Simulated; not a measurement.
Run report: RhB, geometry relaxation (part 1 of 2)

RhB (Pm-3m, 2 atoms in the cell), computed with DFT r2SCAN, scalar-relativistic, plane waves, PAW, no spin polarisation.

The structure was made by swapping elements on the sites of another compound; it need not be a known phase. It belongs to a series of runs on one base structure; here: In -> B on all its sites, cell and atoms relaxed.

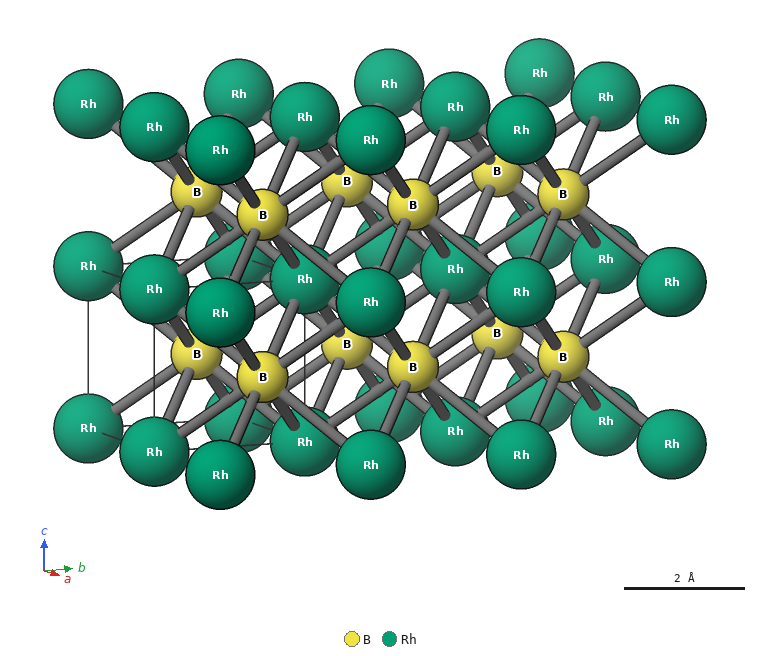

Fig. 1: The structure as given in the input (ball-and-stick view of the cell of the calculation, repeated 2 × 3 × 2, seen slightly off an axis). An atom can appear more than once, as a periodic image. Near neighbours in the periodic cell (some may lie outside the picture): B has 8 Rh at 2.38 Å; Rh has 8 B at 2.38 Å.

Key numbers

| quantity | value |
| --- | --- |
| outcome | converged |
| space group (tolerance 0.01 Å) | Pm-3m (221) |
| electrons treated | 20 |
| free energy | −6571.7821 eV |
| Fermi energy | 20.965 eV |
| gap on the k-point mesh | none (metallic) |
| pressure | −0.03 GPa |
| final volume | 19.53 Å³ |
| largest force (length of the vector) at the end | under 0.001 eV/Å |
| final cell | a = 2.693 Å, b = 2.693 Å, c = 2.693 Å, α = 90.00°, β = 90.00°, γ = 90.00° |
| hardware | 1 thread of Arm Neoverse V2, 24 GiB of memory available, shared host |
| wall time | 9.1 s |
| peak memory | 0.34 GiB |

Input
```yaml
crystal:
  lattice:
    - [2.7507841053, 0.0, 0.0]
    - [0.0, 2.7507841053, 0.0]
    - [0.0, 0.0, 2.7507841053]
  atoms:
    - { symbol: B, position: [0.5, 0.5, 0.5] }
    - { symbol: Rh, position: [0.0, 0.0, 0.0] }
basis:
  ecutwfc: 500
kpoints:
  mp_grid: { grid: [8, 8, 8] }
hamiltonian:
  xc: r2scan
scf:
  occupations: { method: gaussian, width: 0.1 }
output:
  forces: true
  stress: true
  eigenvalues: true
relax:
  adjacent_minimum: "off"
  f_tol: 0.05
  max_steps: 60
  cell: { stress_tol: 0.5 }
```

Launch command:
```bash
dft run input.yaml --threads 1 --pin off --max-ram 2560MiB --backend cpu --events-out ev --progress --plain --runs-dir out
```

Output
```
Engine: dft, aarch64-unknown-linux-gnu
Pseudopotentials: kind: paw
Pseudopotential: B, paw, valence charge 3, recommended cutoff 500 eV (meta_gga), B.paw
Pseudopotential: Rh, paw, valence charge 17, recommended cutoff 500 eV (meta_gga), Rh.paw
Functional definition: r2SCAN
  parameter k0 = 0.174
  parameter k1 = 0.065
  parameter a1 = 4.9479
  exchange = r2scan_x(k0 = k0, k1 = k1, a1 = a1)
  correlation = r2scan_c
Crystal: 2 atoms, lattice volume = 20.815 Å³
Basis set: ecut = 500 eV, 515 PW (Γ), exchange–correlation on 96×96×96 points (64 copies of the dense FFT grid, shifted against one another)
Bands: 14, of which v1, the nominal top of the filled ones, is band 10 counted from 1 (9 counted from 0)
Symmetry: 48 space group operations
Space group: Pm-3m (ITA 221), of the structure as read, at distance tolerance 2.8e-5 Å
k-points: 35 of 512
Non-local potential: B, projectors of the file, l = 0: 2, l = 1: 2, l = 2: 1
Non-local potential: Rh, projectors of the file, l = 0: 3, l = 1: 2, l = 2: 2, l = 3: 1
PAW form: soft (Blöchl's): semilocal exchange-correlation on the pseudo side does not see the compensation charge
PAW frozen core: B, regenerated for the run's functional (the file was generated under x = pbe(κ = 0.804, μ = 0.2195149727645171), c = pbe(β = 0.06672455060314922))
PAW frozen core: Rh, regenerated for the run's functional (the file was generated under x = pbe(κ = 0.804, μ = 0.2195149727645171), c = pbe(β = 0.06672455060314922))
PAW one-centre angular grid: B, 302 points (default); XC on 160 Gauss nodes
PAW one-centre angular grid: Rh, 590 points (default); XC on 160 Gauss nodes
Initial density: superposition of atomic densities (neutral atoms: chi_scale 0, normalization atom), corrected by the library's trained network
Initial wavefunctions: pseudopotential atomic-orbital guess
Functional: x = r2scan, c = r2scan; τ floored in thin density (d = 2e-4 eV/Å³)
SCF iter   1: F=—  HF=-6571.705315 eV  |F-HF|=—  |Δ(HF+E_count)|=         —  Δρ=1.86e-2  dr2=9.18e-2  dr2_τ=4.35e-2  ethr=1.77e-3  ⟨swp⟩=4.9  Hψ=2405  notcnv=0
preconditioner: auto → none  [insulator: Δε(μ)=0.168 eV  Ē_g=10.142 eV  σ=0.100 eV  W_gap=0.70  n_scr=6 (ndim 8)  ℏωp=28.2 eV  f_vac=0.000  D(μ)=0.36/eV (n_scr^D=0)  ε∞_Penn≈8.7]
SCF iter   2: F=—  HF=-6571.727782 eV  |F-HF|=—  |Δ(HF+E_count)|=   2.25e-2  Δρ=2.16e-2  dr2=1.14e-1  dr2_τ=1.28e-2  ethr=4.59e-4  ⟨swp⟩=2.5  Hψ=1067  notcnv=0
SCF iter   3: F=—  HF=-6571.707743 eV  |F-HF|=—  |Δ(HF+E_count)|=   2.00e-2  Δρ=5.63e-3  dr2=1.69e-3  dr2_τ=1.52e-4  ethr=4.59e-4  ⟨swp⟩=2.4  Hψ=775  notcnv=0
SCF iter   4: F=—  HF=-6571.708179 eV  |F-HF|=—  |Δ(HF+E_count)|=   4.36e-4  Δρ=1.05e-3  dr2=3.44e-4  dr2_τ=2.20e-5  ethr=8.46e-6  ⟨swp⟩=2.8  Hψ=1015  notcnv=0
SCF iter   5: F=—  HF=-6571.708132 eV  |F-HF|=—  |Δ(HF+E_count)|=   4.68e-5  Δρ=3.84e-4  dr2=1.95e-5  dr2_τ=1.83e-6  ethr=1.72e-6  ⟨swp⟩=2.2  Hψ=654  notcnv=0
SCF iter   6: F=—  HF=-6571.708135 eV  |F-HF|=—  |Δ(HF+E_count)|=   3.04e-6  Δρ=1.26e-4  dr2=2.51e-6  dr2_τ=6.60e-8  ethr=9.74e-8  ⟨swp⟩=1.8  Hψ=608  notcnv=0
SCF iter   7: F=—  HF=-6571.708135 eV  |F-HF|=—  |Δ(HF+E_count)|=   2.54e-9  Δρ=2.71e-5  dr2=1.49e-7  dr2_τ=3.16e-9  ethr=1.26e-8  ⟨swp⟩=1.6  Hψ=570  notcnv=0
SCF iter   8: F=-6571.708135 eV  HF=-6571.708135 eV  |F-HF|=1.93e-10  |Δ(HF+E_count)|=   1.49e-8  Δρ=1.69e-6  dr2=4.98e-10  dr2_τ=1.41e-11  ethr=5.00e-10  ⟨swp⟩=4.2  Hψ=1589  notcnv=0
SCF 1 converged in 8 iterations: F = -6571.708135 eV  dr2 = 4.98e-10
  greatest PAW one-centre occupation: 1.000 electrons in one spin orbital (limit 2), on the Rh atom at site 1 (counted from 0), in its partial waves of l = 1
relax step   1: F+E_penalty+E_count = -6571.70813536 eV  Δ(F+E_penalty+E_count) = +0.000e0 eV  max|allowed force component| = 7.067e-31 eV/Å  Δτ_max = 0.0000 Å  P = -17.279 GPa  Ω = 20.815 Å³  (8 SCF iters, dr2 threshold 1.00e-7 eV, accepted)
Crystal: 2 atoms, lattice volume = 19.101 Å³
Basis set: ecut = 500 eV, 461 PW (Γ), exchange–correlation on 96×96×96 points (64 copies of the dense FFT grid, shifted against one another)
Initial density: handed on by an earlier stage of this run
Initial wavefunctions: those handed on with the density
iter 1 solved again at ethr=4.51e-4 eV; its pass at ethr=3.10e-3 eV (dr2=9.01e-2 eV) is discarded
SCF iter   1: F=—  HF=-6571.604101 eV  |F-HF|=—  |Δ(HF+E_count)|=         —  Δρ=1.83e-2  dr2=9.05e-2  dr2_τ=2.19e-1  ethr=4.51e-4  ⟨swp⟩=1.0  Hψ=3114  notcnv=0
preconditioner: auto → none  [metal: Δε(μ)=0.046 eV  Ē_g=10.904 eV  σ=0.100 eV  W_gap=0.25  n_scr=6 (ndim 8)  ℏωp=29.4 eV  f_vac=0.000  D(μ)=0.97/eV (n_scr^D=6)]
SCF iter   2: F=—  HF=-6571.793690 eV  |F-HF|=—  |Δ(HF+E_count)|=   1.90e-1  Δρ=2.16e-2  dr2=1.02e-1  dr2_τ=1.13e-2  ethr=4.51e-4  ⟨swp⟩=2.1  Hψ=952  notcnv=0
SCF iter   3: F=—  HF=-6571.773035 eV  |F-HF|=—  |Δ(HF+E_count)|=   2.07e-2  Δρ=3.54e-3  dr2=1.26e-3  dr2_τ=1.20e-4  ethr=4.51e-4  ⟨swp⟩=2.1  Hψ=884  notcnv=0
SCF iter   4: F=—  HF=-6571.773097 eV  |F-HF|=—  |Δ(HF+E_count)|=   6.21e-5  Δρ=2.34e-3  dr2=6.88e-4  dr2_τ=3.98e-5  ethr=6.30e-6  ⟨swp⟩=2.0  Hψ=859  notcnv=0
SCF iter   5: F=—  HF=-6571.773009 eV  |F-HF|=—  |Δ(HF+E_count)|=   8.85e-5  Δρ=7.05e-4  dr2=6.57e-5  dr2_τ=2.39e-6  ethr=3.44e-6  ⟨swp⟩=2.1  Hψ=842  notcnv=0
SCF iter   6: F=—  HF=-6571.773003 eV  |F-HF|=—  |Δ(HF+E_count)|=   5.23e-6  Δρ=7.55e-5  dr2=7.49e-7  dr2_τ=1.45e-7  ethr=3.28e-7  ⟨swp⟩=2.9  Hψ=892  notcnv=0
SCF iter   7: F=-6571.773003 eV  HF=-6571.773003 eV  |F-HF|=2.55e-9  |Δ(HF+E_count)|=  1.05e-10  Δρ=2.87e-5  dr2=9.24e-8  dr2_τ=4.95e-9  ethr=1.00e-9  ⟨swp⟩=5.0  Hψ=2247  notcnv=0
SCF 2 converged in 7 iterations: F = -6571.773003 eV  dr2 = 9.24e-8
  greatest PAW one-centre occupation: 1.001 electrons in one spin orbital (limit 2), on the Rh atom at site 1 (counted from 0), in its partial waves of l = 1
relax step   2: F+E_penalty+E_count = -6571.77300327 eV  Δ(F+E_penalty+E_count) = -6.487e-2 eV  max|allowed force component| = 1.315e-31 eV/Å  Δτ_max = 0.0000 Å  P = +7.256 GPa  Ω = 19.101 Å³  energy of the carried Pulay correction = +4.045e-4 eV  (7 SCF iters, dr2 threshold 2.00e-7 eV, accepted)
Crystal: 2 atoms, lattice volume = 19.578 Å³
Basis set: ecut = 500 eV, 485 PW (Γ), exchange–correlation on 96×96×96 points (64 copies of the dense FFT grid, shifted against one another)
iter 1 solved again at ethr=3.81e-5 eV; its pass at ethr=3.10e-3 eV (dr2=7.63e-3 eV) is discarded
SCF iter   1: F=—  HF=-6571.763415 eV  |F-HF|=—  |Δ(HF+E_count)|=         —  Δρ=5.50e-3  dr2=8.24e-3  dr2_τ=1.93e-2  ethr=3.81e-5  ⟨swp⟩=1.0  Hψ=3050  notcnv=0
preconditioner: auto → none  [insulator: Δε(μ)=0.127 eV  Ē_g=10.655 eV  σ=0.100 eV  W_gap=0.58  n_scr=6 (ndim 8)  ℏωp=29.1 eV  f_vac=0.000  D(μ)=0.40/eV (n_scr^D=0)  ε∞_Penn≈8.4]
SCF iter   2: F=—  HF=-6571.784183 eV  |F-HF|=—  |Δ(HF+E_count)|=   2.08e-2  Δρ=6.64e-3  dr2=9.52e-3  dr2_τ=1.07e-3  ethr=3.81e-5  ⟨swp⟩=2.0  Hψ=923  notcnv=0
SCF iter   3: F=—  HF=-6571.782203 eV  |F-HF|=—  |Δ(HF+E_count)|=   1.98e-3  Δρ=1.43e-3  dr2=2.37e-4  dr2_τ=1.85e-5  ethr=3.81e-5  ⟨swp⟩=2.6  Hψ=686  notcnv=0
SCF iter   4: F=—  HF=-6571.782205 eV  |F-HF|=—  |Δ(HF+E_count)|=   1.74e-6  Δρ=8.72e-4  dr2=1.04e-4  dr2_τ=1.08e-5  ethr=1.18e-6  ⟨swp⟩=2.0  Hψ=851  notcnv=0
SCF iter   5: F=—  HF=-6571.782171 eV  |F-HF|=—  |Δ(HF+E_count)|=   3.39e-5  Δρ=2.27e-4  dr2=7.13e-6  dr2_τ=3.18e-7  ethr=5.19e-7  ⟨swp⟩=2.1  Hψ=843  notcnv=0
SCF iter   6: F=-6571.782169 eV  HF=-6571.782169 eV  |F-HF|=1.34e-8  |Δ(HF+E_count)|=   1.73e-6  Δρ=2.10e-5  dr2=6.03e-8  dr2_τ=1.47e-8  ethr=1.00e-9  ⟨swp⟩=3.3  Hψ=2222  notcnv=0
SCF 3 converged in 6 iterations: F = -6571.782169 eV  dr2 = 6.03e-8
relax step   3: F+E_penalty+E_count = -6571.78216898 eV  Δ(F+E_penalty+E_count) = -9.166e-3 eV  max|allowed force component| = 1.479e-31 eV/Å  Δτ_max = 0.0000 Å  P = -0.832 GPa  Ω = 19.578 Å³  energy of the carried Pulay correction = +2.885e-4 eV  (6 SCF iters, dr2 threshold 2.00e-7 eV, accepted)
Crystal: 2 atoms, lattice volume = 19.526 Å³
iter 1 solved again at ethr=4.49e-7 eV; its pass at ethr=3.10e-3 eV (dr2=8.99e-5 eV) is discarded
SCF iter   1: F=—  HF=-6571.782110 eV  |F-HF|=—  |Δ(HF+E_count)|=         —  Δρ=5.76e-4  dr2=9.19e-5  dr2_τ=2.17e-4  ethr=4.49e-7  ⟨swp⟩=2.2  Hψ=2922  notcnv=0
preconditioner: auto → none  [insulator: Δε(μ)=0.114 eV  Ē_g=10.688 eV  σ=0.100 eV  W_gap=0.53  n_scr=6 (ndim 8)  ℏωp=29.1 eV  f_vac=0.000  D(μ)=0.46/eV (n_scr^D=0)  ε∞_Penn≈8.4]
SCF iter   2: F=—  HF=-6571.782339 eV  |F-HF|=—  |Δ(HF+E_count)|=   2.29e-4  Δρ=6.87e-4  dr2=1.02e-4  dr2_τ=1.15e-5  ethr=4.49e-7  ⟨swp⟩=2.0  Hψ=812  notcnv=0
SCF iter   3: F=—  HF=-6571.782317 eV  |F-HF|=—  |Δ(HF+E_count)|=   2.14e-5  Δρ=1.36e-4  dr2=2.09e-6  dr2_τ=1.75e-7  ethr=4.49e-7  ⟨swp⟩=2.5  Hψ=667  notcnv=0
SCF iter   4: F=—  HF=-6571.782318 eV  |F-HF|=—  |Δ(HF+E_count)|=   4.34e-7  Δρ=1.30e-4  dr2=2.22e-6  dr2_τ=1.63e-7  ethr=1.04e-8  ⟨swp⟩=2.0  Hψ=844  notcnv=0
SCF iter   5: F=—  HF=-6571.782317 eV  |F-HF|=—  |Δ(HF+E_count)|=   6.00e-7  Δρ=4.02e-5  dr2=2.17e-7  dr2_τ=7.51e-9  ethr=1.04e-8  ⟨swp⟩=2.0  Hψ=829  notcnv=0
SCF iter   6: F=-6571.782317 eV  HF=-6571.782317 eV  |F-HF|=1.20e-9  |Δ(HF+E_count)|=   5.34e-8  Δρ=5.08e-6  dr2=3.72e-9  dr2_τ=3.69e-10  ethr=1.00e-9  ⟨swp⟩=4.5  Hψ=1933  notcnv=0
SCF 4 converged in 6 iterations: F = -6571.782317 eV  dr2 = 3.72e-9
relax step   4: F+E_penalty+E_count = -6571.78231714 eV  Δ(F+E_penalty+E_count) = -1.482e-4 eV  max|allowed force component| = 1.972e-31 eV/Å  Δτ_max = 0.0000 Å  P = -0.010 GPa  Ω = 19.526 Å³  energy of the carried Pulay correction = +3.009e-4 eV  (6 SCF iters, dr2 threshold 2.00e-7 eV, accepted)
Basis set: ecut = 500 eV, 485 PW (Γ), exchange–correlation on 80×80×80 points (64 copies of the dense FFT grid, shifted against one another)
Initial wavefunctions: pseudopotential atomic-orbital guess (no wavefunctions were taken with the density)
iter 1 solved again at ethr=5.37e-9 eV; its pass at ethr=3.10e-3 eV (dr2=1.07e-6 eV) is discarded
```
